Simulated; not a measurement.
# Al2InN3 (Cmc2_1): the dielectric response by several routes, part 2 of 2

How strongly does Al2InN3 (Cmc2_1) screen? Routes: perturbation theory, a sum over states and the RPA step of G0W0.

Linear response on PBE, plane waves, PAW. Known limits of the many-body steps: not at the basis limit; no spin-orbit coupling.

So far. Step 2 (Response to a homogeneous field): One over ε∞ averages 0.18, somewhat under the quarter of exact exchange in PBE0. Step 3 (Independent-particle spectrum): The sum gives ε∞ = 5.64, 5.66 and 5.82 without local fields.

### 3. Independent-particle spectrum (continued)

Level of this step: independent-particle optics on PBE, plane waves, PAW; PAW set soft_1.

Independent particles, no local fields, Gaussian width 0.2 eV. Loss function against photon energy; read off at these points:

```csv
photon energy (eV),xx,yy,zz
2.0,4.5e-5,5.8e-5,1.8e-4
3.0,0.0248,0.0268,0.0242
4.0,0.0300,0.0320,0.0299
5.0,0.0460,0.0637,0.0811
6.0,0.0955,0.0809,0.101
7.0,0.127,0.102,0.145
8.0,0.155,0.188,0.132
9.0,0.224,0.211,0.147
10.0,0.204,0.185,0.181
11.0,0.192,0.190,0.195
12.0,0.221,0.236,0.235
13.0,0.231,0.254,0.285
14.0,0.340,0.356,0.353
15.0,0.482,0.529,0.464
16.0,0.690,0.676,0.712
17.0,1.05,1.08,1.11
18.0,1.59,1.49,1.48
19.0,2.09,1.86,1.71
19.2,2.16,1.97,1.82
19.6,2.08,2.16,2.04
20.0,1.95,2.04,2.23
21.0,1.67,1.72,1.58
22.0,1.29,1.32,1.51
23.0,1.07,1.08,1.04
24.0,1.02,1.03,1.07
25.0,0.984,0.941,0.954
```

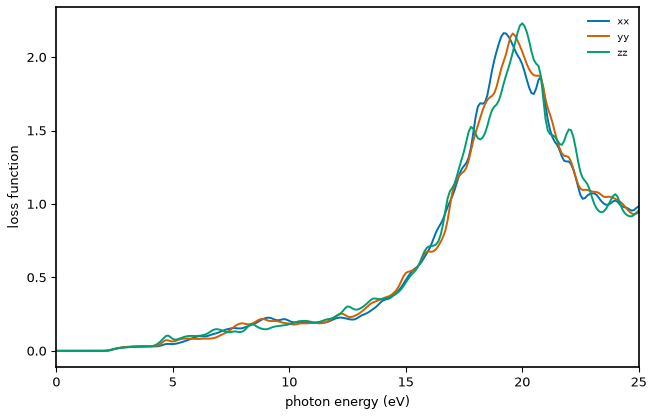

Loss function against photon energy.

### 4. RPA screening from the G0W0 run

G0W0 replaces the xc potential by the self-energy, built once from these orbitals. Only a window of levels is corrected, while the sums run over the empty bands that the input names. This step takes PAW set soft_1 files.

This step: G0W0 on PBE, plane waves, PAW; PAW set soft_1.

File input.yaml:

```yaml
crystal:
  lattice:
    - [4.8800190524, -2.8055151375, 0.0]
    - [4.8800190524, 2.8055151375, 0.0]
    - [0.0, 0.0, 5.1994618]
  atoms:
    - { symbol: Al, position: [0.00854286, 0.33490025, 0.99162672] }
    - { symbol: Al, position: [0.66509975, 0.99145714, 0.99162672] }
    - { symbol: Al, position: [0.99145714, 0.66509975, 0.49162672] }
    - { symbol: Al, position: [0.33490025, 0.00854286, 0.49162672] }
    - { symbol: In, position: [0.32191553, 0.67808447, 0.98638376] }
    - { symbol: In, position: [0.67808447, 0.32191553, 0.48638376] }
    - { symbol: "N", position: [0.03698256, 0.33358057, 0.35579997] }
    - { symbol: "N", position: [0.66641943, 0.96301744, 0.35579997] }
    - { symbol: "N", position: [0.96301744, 0.66641943, 0.85579997] }
    - { symbol: "N", position: [0.33358057, 0.03698256, 0.85579997] }
    - { symbol: "N", position: [0.29809134, 0.70190866, 0.40676283] }
    - { symbol: "N", position: [0.70190866, 0.29809134, 0.90676283] }
kpoints:
  mp_grid: { grid: [6, 6, 4] }
hamiltonian:
  xc: pbe
  pseudopotentials: { kind: paw, paw: { folder: soft_1 } }
scf:
  occupations: { method: fixed }
gw:
  n_empty_bands: 780
  ecut_chi: 180.0
  qp_bands: [v4, c4]
  qp_kpoints: band_edges
  screening: { model: contour_deformation }
```

Launch:

```
$ dft run input.yaml --threads 2 --pin off --max-ram 92160MiB --backend cuda --events-out ev --progress --plain --runs-dir out --devices 1 --max-vram 13GiB
```

Numbers of over 12 decimals in the logs are rounded to 6 here.

Log:

```text
GPUs: using 1 of 1 available (devices: 1).
[...]
GPU FFT provider: cuFFT
GPU libraries: cuBLAS 13.8.2, cuFFT 12.4.0, cuSOLVER 12.3.4
Crystal: 12 atoms, lattice volume = 142.371 Å³
Basis set: ecut = 420 eV, 2793 PW (Γ)
Bands: 46, of which v1, the nominal top of the filled ones, is band 34 counted from 1 (33 counted from 0)
Symmetry: 4 space group operations
[...]
k-points: 39 of 144 (time reversal used)
[...]
0    38     13.8778    -6.3869    -4.3128   -10.9988  0.8176    14.1779    14.1770  root
[...]
37    35     12.6729   -10.9615    -4.3134   -15.8537  0.7911    13.2552    13.2517  root
    37    36     12.6929    -8.9995    -4.2648   -13.7236  0.8083    13.1542    13.1522  root
    37    37     13.7216    -8.7145    -4.2607   -13.4322  0.8001    14.1810    14.1786  root
    37    38     14.2509    -7.8862    -4.5196   -12.8633  0.7997    14.7111    14.7085  root
[key lines of the parts left out:]
SCF converged after 9 iterations
Free energy (F): -15660.232440 eV
Fermi energy:    8.246112 eV
```

Wall time 6.2 min (1 × NVIDIA H100 80GB HBM3 (shared by 6 runs) with 2 threads of AMD EPYC 7R13 (Zen 3), shared host); peak memory 6.5 GiB; 11 min of CPU time.

This step gave:

```
bands summed                                 : 814
RPA ε∞ on this mesh (eigenvalues)            : 5.077, 5.106, 5.337
plane waves in the screening matrix          : 767
G0W0 gap on the mesh                         : 3.519 eV
k of the valence top                         : 0, 0, 0
k of the conduction bottom                   : 0, 0, 0
starting gap on the mesh                     : 2.292 eV
least direct G0W0 gap on the computed points : 3.519 eV
```

The gap on the mesh goes from 2.29 eV to 3.52 eV, a correction of +1.23 eV. Between the two edge states, bare exchange in place of the xc potential would open the gap by 7.66 eV, and correlation takes back 6.43 eV.

Mean over the mesh in bins of 0.25 1/Å. The static inverse dielectric function, diagonal by length of q+G:

```csv
length of q+G (Å⁻¹),"static inverse dielectric function, diagonal"
0.33,0.218
0.75,0.296
1.27,0.422
1.76,0.540
2.25,0.647
2.76,0.743
3.26,0.809
3.75,0.859
4.25,0.897
4.75,0.926
5.25,0.948
5.75,0.964
6.25,0.976
6.75,0.984
```

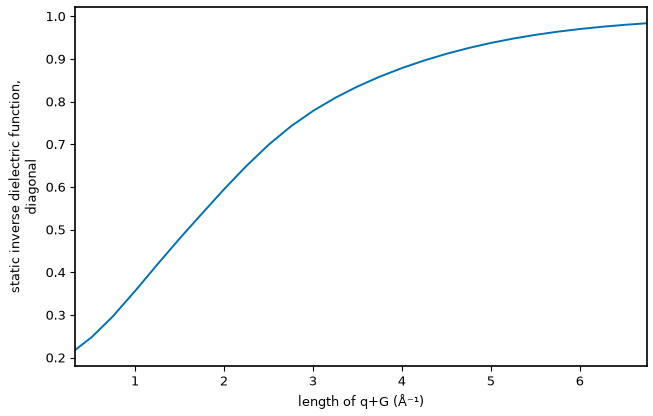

Static inverse dielectric function, diagonal, plotted against length of q+G.

### 5. The values together

Times are wall times on 1 × NVIDIA H100 80GB HBM3 (shared by 6 runs) with 2 threads of AMD EPYC 7R13 (Zen 3), shared host, good to a factor of about two.

```csv
method,mesh,"ε∞, low",middle,high,mean,time
perturbation theory (local fields and xc kernel),6×6×4 (response on 512 points),5.38,5.41,5.63,5.47,79 s
sum over states (no local fields),6×6×4,5.64,5.66,5.82,5.70,59 s
"RPA with local fields, on the GW mesh",6×6×4,5.08,5.11,5.34,5.17,6.2 min
```

### 6. Summary of results

- perturbation theory (local fields and xc kernel): 5.38, 5.41, 5.63
- sum over states (no local fields): 5.64, 5.66, 5.82
- RPA with local fields, on the GW mesh: 5.08, 5.11, 5.34

Mean Born effective charge: Al1 2.55, In5 2.90, N7 -2.66, N11 -2.69 e. Distinct peaks of the ε₂ (xx) stand at 5.8 and 11.3 eV; the one at 5.8 eV is strongest. The loss function (xx) has its highest peak at 19.2 eV. The sum without local fields gives 5.70 in the mean against 5.47 by perturbation theory; local fields lower ε∞ and the xc kernel gives part of it back, though the sum also carries the error of its own mesh. The RPA values on the 6×6×4 mesh average 0.95 times those of perturbation theory (means 5.17 and 5.47). Without the xc kernel RPA should lie a little lower, as the mean does. PBE usually puts the gap too low, which tends to raise ε∞. Ions are clamped, so the lattice part of the static constant is not in these numbers.

[Paths, hosts, dates, memory and timing lines, banners, echoed tables and standing remarks are left out of the program output.]

[Logs are printed without paths, hosts, clocks, repeated set-up lines and the standing remarks that a program may print on its own settings, such as how far it seeks lower states.]

[Runs of the session that timed out or met a known fault of the program may be left out.]

[Cells called generated may have been cut or substituted from an entry of the Crystallography Open Database or the Materials Project.]

[Hosts, paths, dates, database ids (printed as entryN), source tags and the programs' standing remarks are cut or masked in the printed files.]
